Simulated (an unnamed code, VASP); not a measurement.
## AlN: VASP beside the unnamed code

Aim: how closely do two programs agree when they are given the same cell, functional and k mesh?

Method: plane waves, with VASP 6.6.1 beside it; zone-centre phonons at LDA, in the unnamed code.

## 1. Set-up

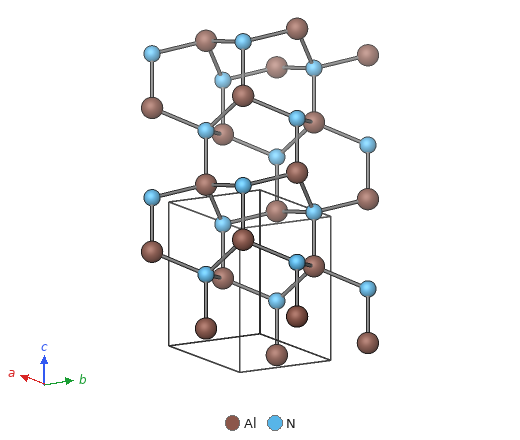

Start, viewed from a free direction; aluminium brown, nitrogen blue. 2×2×2 cells are drawn. Some periodic images of atoms are drawn too.

Coordinates:

```
Al N
1.0
     3.02986    0.00000    0.00000
    -1.51493    2.62394    0.00000
     0.00000    0.00000    5.00572
Al N
2 2
Direct
  0.33333 0.66667 0.00299
  0.66667 0.33333 0.50299
  0.33333 0.66667 0.37901
  0.66667 0.33333 0.87901
```

## 2. VASP: zone-centre phonons, LDA

Second derivatives magnify differences that forces hide, and they need a tight electronic threshold.

Lines of VASP's logs that name or quote its potential files are left out.

Contents of INCAR:

```
SYSTEM = AlN
PREC = Accurate
ENCUT = 560
EDIFF = 1E-08
NELM = 100
ISMEAR = 0
SIGMA = 0.03
LREAL = .FALSE.
ALGO = Normal
GGA = CA
NBANDS = 14
LORBIT = 11
LWAVE = .FALSE.
LCHARG = .FALSE.
KPAR = 8
IBRION = 8
LEPSILON = .TRUE.
LPEAD = .TRUE.
ISIF = 2
```

Contents of POSCAR:

```
AlN
1.0
    3.0298633997      0.0000000000      0.0000000000
   -1.5149316998      2.6239386751      0.0000000000
    0.0000000000      0.0000000000      5.0057229204
Al N
2 2
Direct
    0.3333333300      0.6666666700      0.0029903499
    0.6666666700      0.3333333300      0.5029903499
    0.3333333300      0.6666666700      0.3790096501
    0.6666666700      0.3333333300      0.8790096501
```

Contents of KPOINTS:

```
Automatic mesh
0
Gamma
14 14 8
0 0 0
```

Potentials, in the order of the species: Al and N (LDA family, release 64).

On the command line:

```
> mpirun -np 8 vasp_std
```

Numbers of over 12 decimals in the logs are rounded to 6 here.

The log of the run:

```text
[banner, memory and clock lines left out]
running    8 mpi-ranks, on    1 nodes
 distrk:  each k-point on    1 cores,    8 groups
 distr:  one band on    1 cores,    1 groups

 POSCAR found type information on POSCAR AlN
 POSCAR found :  2 types and       4 ions
|                                                                             |
|           W    W    AA    RRRRR   N    N  II  N    N   GGGG   !!!           |
|           W    W   A  A   R    R  NN   N  II  NN   N  G    G  !!!           |
|           W    W  A    A  R    R  N N  N  II  N N  N  G       !!!           |
|           W WW W  AAAAAA  RRRRR   N  N N  II  N  N N  G  GGG   !            |
|           WW  WW  A    A  R   R   N   NN  II  N   NN  G    G                |
|           W    W  A    A  R    R  N    N  II  N    N   GGGG   !!!           |
|                                                                             |
|     For optimal performance we recommend to set                             |
|       NCORE = 2 up to number-of-cores-per-socket                            |
|     NCORE specifies how many cores store one orbital (NPAR=cpu/NCORE).      |
|     This setting can greatly improve the performance of VASP for DFT.       |
|     The default, NCORE=1 might be grossly inefficient on modern             |
|     multi-core architectures or massively parallel machines. Do your        |
|     Unfortunately you need to use the default for GW and RPA                |
|     calculations (for HF NCORE is supported but not extensively tested      |
|     yet).                                                                   |
|                                                                             |

 LDA part: xc-table for (Slater(with rela. corr.)+CA(PZ))
 , standard interpolation
 POSCAR, INCAR and KPOINTS ok, starting setup
 FFT: planning ... GRIDC
 FFT: planning ... GRID_SOFT
 FFT: planning ... GRID
 WAVECAR not read
 entering main loop
       N       E                     dE             d eps       ncg     rms          rms(c)
DAV:   1     0.447015368465E+02    0.44702E+02   -0.78641E+03  3368   0.109E+03
DAV:   2    -0.344878814434E+02   -0.79189E+02   -0.72782E+02  4624   0.202E+02
DAV:   3    -0.380454566967E+02   -0.35576E+01   -0.35442E+01  4500   0.445E+01
DAV:   4    -0.380657964378E+02   -0.20340E-01   -0.20338E-01  3798   0.409E+00
DAV:   5    -0.380659910867E+02   -0.19465E-03   -0.19464E-03  4500   0.392E-01    0.126E+01
DAV:   6    -0.329014135864E+02    0.51646E+01   -0.14207E+01  3948   0.278E+01    0.453E+00
DAV:   7    -0.328498818271E+02    0.51532E-01   -0.71899E-01  4128   0.555E+00    0.285E+00
DAV:   8    -0.327944328614E+02    0.55449E-01   -0.80591E-02  3906   0.253E+00    0.400E-01
DAV:   9    -0.327895075416E+02    0.49253E-02   -0.10959E-02  4482   0.749E-01    0.211E-01
DAV:  10    -0.327896618724E+02   -0.15433E-03   -0.76305E-04  3876   0.195E-01    0.985E-02
DAV:  11    -0.327896129329E+02    0.48939E-04   -0.10427E-04  4362   0.828E-02    0.177E-02
DAV:  12    -0.327896127403E+02    0.19269E-06   -0.16903E-06  4104   0.106E-02    0.564E-03
DAV:  13    -0.327896125886E+02    0.15167E-06   -0.72964E-07  4470   0.654E-03    0.422E-04
DAV:  14    -0.327896126044E+02   -0.15812E-07   -0.15843E-08  3604   0.102E-03    0.500E-04
DAV:  15    -0.327896126077E+02   -0.33016E-08   -0.48224E-10  2820   0.187E-04
   1 F= -.32789613E+02 E0= -.32789613E+02  d E =-.181013E-15
 Linear response reoptimize wavefunctions to high precision
DAV:   1    -0.327896126079E+02   -0.17121E-09   -0.16158E-10  2796   0.112E-04
DAV:   2    -0.327896126079E+02   -0.56843E-12   -0.15428E-11  2322   0.336E-05
 Linear response to external field (no local field effect), progress :
  Direction:   1
       N       E                     dE             d eps       ncg     rms          rms(c)
RMM:   1    -0.323465332597E+00   -0.32347E+00   -0.10286E+00  2862   0.286E+00
RMM:   2    -0.331597941309E+00   -0.81326E-02   -0.39120E-03  2880   0.365E-01
RMM:   3    -0.331663144567E+00   -0.65203E-04   -0.52235E-05  2880   0.369E-02
RMM:   4    -0.331664180947E+00   -0.10364E-05   -0.14073E-06  2880   0.501E-03
RMM:   5    -0.331664205288E+00   -0.24341E-07   -0.37903E-08  2642   0.723E-04
RMM:   6    -0.331664205432E+00   -0.14406E-09   -0.39156E-09  1157   0.116E-04
 change of polarisation eV/A/(eV/A) component  1 :     0.663    -0.206    -0.071
 dielectric tensor                  component  1 :     4.016    -0.939    -0.322
 Linear response to external field (no local field effect), progress :
  Direction:   2
       N       E                     dE             d eps       ncg     rms          rms(c)
RMM:   1    -0.443056500394E+00   -0.44306E+00   -0.15431E+00  2856   0.309E+00
RMM:   2    -0.452057001263E+00   -0.90005E-02   -0.46778E-03  2880   0.374E-01
[...]
Direction:   3
       N       E                     dE             d eps       ncg     rms          rms(c)
RMM:   1    -0.414002440452E+00   -0.41400E+00   -0.14787E+00  2849   0.296E+00
RMM:   2    -0.422876814401E+00   -0.88744E-02   -0.40584E-03  2873   0.354E-01
RMM:   3    -0.422923438511E+00   -0.46624E-04   -0.42501E-05  2880   0.342E-02
RMM:   4    -0.422924041133E+00   -0.60262E-06   -0.87674E-07  2880   0.434E-03
RMM:   5    -0.422924053620E+00   -0.12487E-07   -0.15081E-08  2600   0.600E-04
[...]
RMM:   1    -0.414002440452E+00   -0.41400E+00   -0.14787E+00  2849   0.296E+00
RMM:   2    -0.422876814455E+00   -0.88744E-02   -0.40584E-03  2873   0.354E-01    0.954E-01
RMM:   3    -0.409991455032E+00    0.12885E-01   -0.85726E-03  4783   0.565E-01    0.559E-01
RMM:   4    -0.422620151335E+00   -0.12629E-01   -0.11793E-02  6485   0.659E-01    0.762E-02
RMM:   5    -0.424624419718E+00   -0.20043E-02   -0.11515E-04  5280   0.782E-02    0.256E-02
RMM:   6    -0.425170902767E+00   -0.54648E-03   -0.19702E-05  5724   0.292E-02    0.580E-03
RMM:   7    -0.425338413162E+00   -0.16751E-03   -0.68656E-07  6167   0.590E-03    0.155E-03
RMM:   8    -0.425335342119E+00    0.30710E-05   -0.22617E-08  6131   0.113E-03    0.185E-04
RMM:   9    -0.425334113634E+00    0.12285E-05    0.30176E-10  5943   0.195E-04    0.266E-05
RMM:  10    -0.425333915867E+00    0.19777E-06   -0.17190E-10  3826   0.420E-05    0.679E-06
 change of polarisation eV/A/(eV/A) component  3 :    -0.070    -0.044     0.797
 dielectric tensor                  component  3 :    -0.319    -0.199     4.622
 Linear response DOF=           4
 Linear response progress:
  Degree of freedom:   1/  4
       N       E                     dE             d eps       ncg     rms          rms(c)
RMM:   1    -0.649725860964E-02   -0.64973E-02    0.14505E-03 52054   0.769E-01
RMM:   2    -0.590685729853E-02    0.59040E-03   -0.28751E-04 36932   0.133E-01    0.952E-02
RMM:   3    -0.578933184064E-02    0.11753E-03   -0.81366E-05 38829   0.608E-02    0.509E-02
RMM:   4    -0.580722447288E-02   -0.17893E-04   -0.71845E-05 37867   0.571E-02    0.807E-03
RMM:   5    -0.580624243708E-02    0.98204E-06   -0.22410E-06 40274   0.866E-03    0.896E-04
RMM:   6    -0.580608365730E-02    0.15878E-06   -0.13913E-07 41259   0.913E-04    0.395E-04
RMM:   7    -0.580495793053E-02    0.11257E-05   -0.79960E-08 41705   0.498E-04    0.273E-05
RMM:   8    -0.580500109470E-02   -0.43164E-07   -0.46180E-08 42139   0.776E-05    0.157E-05
RMM:   9    -0.580498334954E-02    0.17745E-07    0.45127E-09 42347   0.209E-05    0.192E-06
RMM:  10    -0.580498529516E-02   -0.19456E-08   -0.26396E-09 40902   0.641E-06    0.858E-07
 first order change of Fermi-energy  -0.11643E-05
 force on displaced ion       1 direction 1 : -17.863  -0.000  -0.000
 Born effective charge ion    1 direction 1 :   2.504   0.000   0.000
 Linear response progress:
  Degree of freedom:   2/  4
       N       E                     dE             d eps       ncg     rms          rms(c)
RMM:   1    -0.209080357213E-01   -0.20908E-01   -0.46618E-04 13388   0.134E+00
RMM:   2    -0.123547792281E-01    0.85533E-02   -0.27559E-03  7656   0.368E-01    0.124E-01
RMM:   3    -0.118791551627E-01    0.47562E-03   -0.80358E-04  7923   0.159E-01    0.537E-02
RMM:   4    -0.117689621617E-01    0.11019E-03   -0.11053E-04  8416   0.426E-02    0.282E-02
RMM:   5    -0.117356960059E-01    0.33266E-04   -0.77454E-05  8599   0.368E-02    0.612E-03
RMM:   6    -0.117290161664E-01    0.66798E-05   -0.12752E-05  8625   0.948E-03    0.178E-03
RMM:   7    -0.117276489610E-01    0.13672E-05   -0.15678E-06  8678   0.215E-03    0.522E-04
RMM:   8    -0.117282934350E-01   -0.64447E-06   -0.63490E-07  8727   0.830E-04    0.158E-04
RMM:   9    -0.117283981691E-01   -0.10473E-06   -0.35597E-07  8839   0.197E-04    0.230E-05
RMM:  10    -0.117283852062E-01    0.12963E-07   -0.64184E-08  8960   0.333E-05    0.139E-05
RMM:  11    -0.117283912787E-01   -0.60725E-08   -0.31627E-08  8880   0.130E-05    0.163E-06
 first order change of Fermi-energy   0.30621E+00
 force on displaced ion       1 direction 3 :  -0.000   0.000 -23.659
 Born effective charge ion    1 direction 3 :   0.000  -0.000   2.651
 Linear response progress:
  Degree of freedom:   3/  4
       N       E                     dE             d eps       ncg     rms          rms(c)
RMM:   1    -0.234401225221E+00   -0.23440E+00    0.19614E-01 43142   0.323E+00
RMM:   2    -0.233858548243E+00    0.54268E-03   -0.35699E-03 35524   0.423E-01    0.191E-01
RMM:   3    -0.234615152885E+00   -0.75660E-03   -0.99765E-04 33525   0.204E-01    0.940E-02
RMM:   4    -0.236467486622E+00   -0.18523E-02   -0.97873E-04 34892   0.188E-01    0.216E-02
RMM:   5    -0.236435340324E+00    0.32146E-04   -0.27163E-05 40262   0.351E-02    0.235E-03
RMM:   6    -0.236475772362E+00   -0.40432E-04    0.28744E-07 41858   0.437E-03    0.941E-04
RMM:   7    -0.236478152897E+00   -0.23805E-05    0.15642E-06 42120   0.874E-04    0.775E-05
RMM:   8    -0.236477666805E+00    0.48609E-06    0.10942E-07 42419   0.149E-04    0.329E-05
RMM:   9    -0.236477578430E+00    0.88375E-07    0.69130E-08 42578   0.467E-05    0.429E-06
RMM:  10    -0.236477645297E+00   -0.66867E-07   -0.34791E-09 42681   0.203E-05    0.171E-06
RMM:  11    -0.236477644504E+00    0.79336E-09    0.84413E-09 39164   0.127E-05    0.378E-07
 first order change of Fermi-energy  -0.69242E-05
 force on displaced ion       3 direction 1 : -17.873   0.000  -0.000
 Born effective charge ion    3 direction 1 :  -2.504  -0.000   0.000
 Linear response progress:
  Degree of freedom:   4/  4
       N       E                     dE             d eps       ncg     rms          rms(c)
RMM:   1    -0.252362063101E+00   -0.25236E+00    0.21584E-01  9206   0.325E+00
RMM:   2    -0.250576062343E+00    0.17860E-02   -0.32647E-03  7519   0.424E-01    0.197E-01
RMM:   3    -0.250563300951E+00    0.12761E-04   -0.21968E-03  7541   0.257E-01    0.885E-02
RMM:   4    -0.251800796165E+00   -0.12375E-02   -0.97867E-04  8014   0.161E-01    0.232E-02
RMM:   5    -0.251983765903E+00   -0.18297E-03   -0.31373E-05  8286   0.317E-02    0.608E-03
RMM:   6    -0.252052221525E+00   -0.68456E-04   -0.30398E-06  8746   0.622E-03    0.238E-03
RMM:   7    -0.252044096464E+00    0.81251E-05   -0.12639E-06  8381   0.233E-03    0.464E-04
RMM:   8    -0.252046050609E+00   -0.19541E-05   -0.92722E-07  8881   0.402E-04    0.192E-04
RMM:   9    -0.252045393514E+00    0.65709E-06   -0.11269E-07  8733   0.163E-04    0.219E-05
RMM:  10    -0.252045627465E+00   -0.23395E-06   -0.15468E-07  8959   0.422E-05    0.122E-05
RMM:  11    -0.252045593435E+00    0.34031E-07   -0.20268E-08  8875   0.189E-05    0.200E-06
RMM:  12    -0.252045589902E+00    0.35324E-08   -0.20885E-08  8215   0.128E-05    0.157E-06
 first order change of Fermi-energy  -0.30622E+00
 force on displaced ion       3 direction 3 :  -0.000   0.000 -21.719
 Born effective charge ion    3 direction 3 :  -0.000   0.000  -2.651
 Born effective charges drift removed
 Linear response finished
```

Hardware: 8 MPI ranks of Intel Xeon 6975P-C (Granite Rapids), shared host.

[end of part 1 of 2]

[Lines on the potential files, build, host, timing and source positions are cut from VASP's logs without a mark.]

[Logs are printed without paths, hosts, clocks, repeated set-up lines and the standing remarks that a program may print on its own settings, such as how far it seeks lower states.]

[Hosts, paths, dates, database ids (printed as entryN), source tags and the programs' standing remarks are cut or masked in the printed files.]
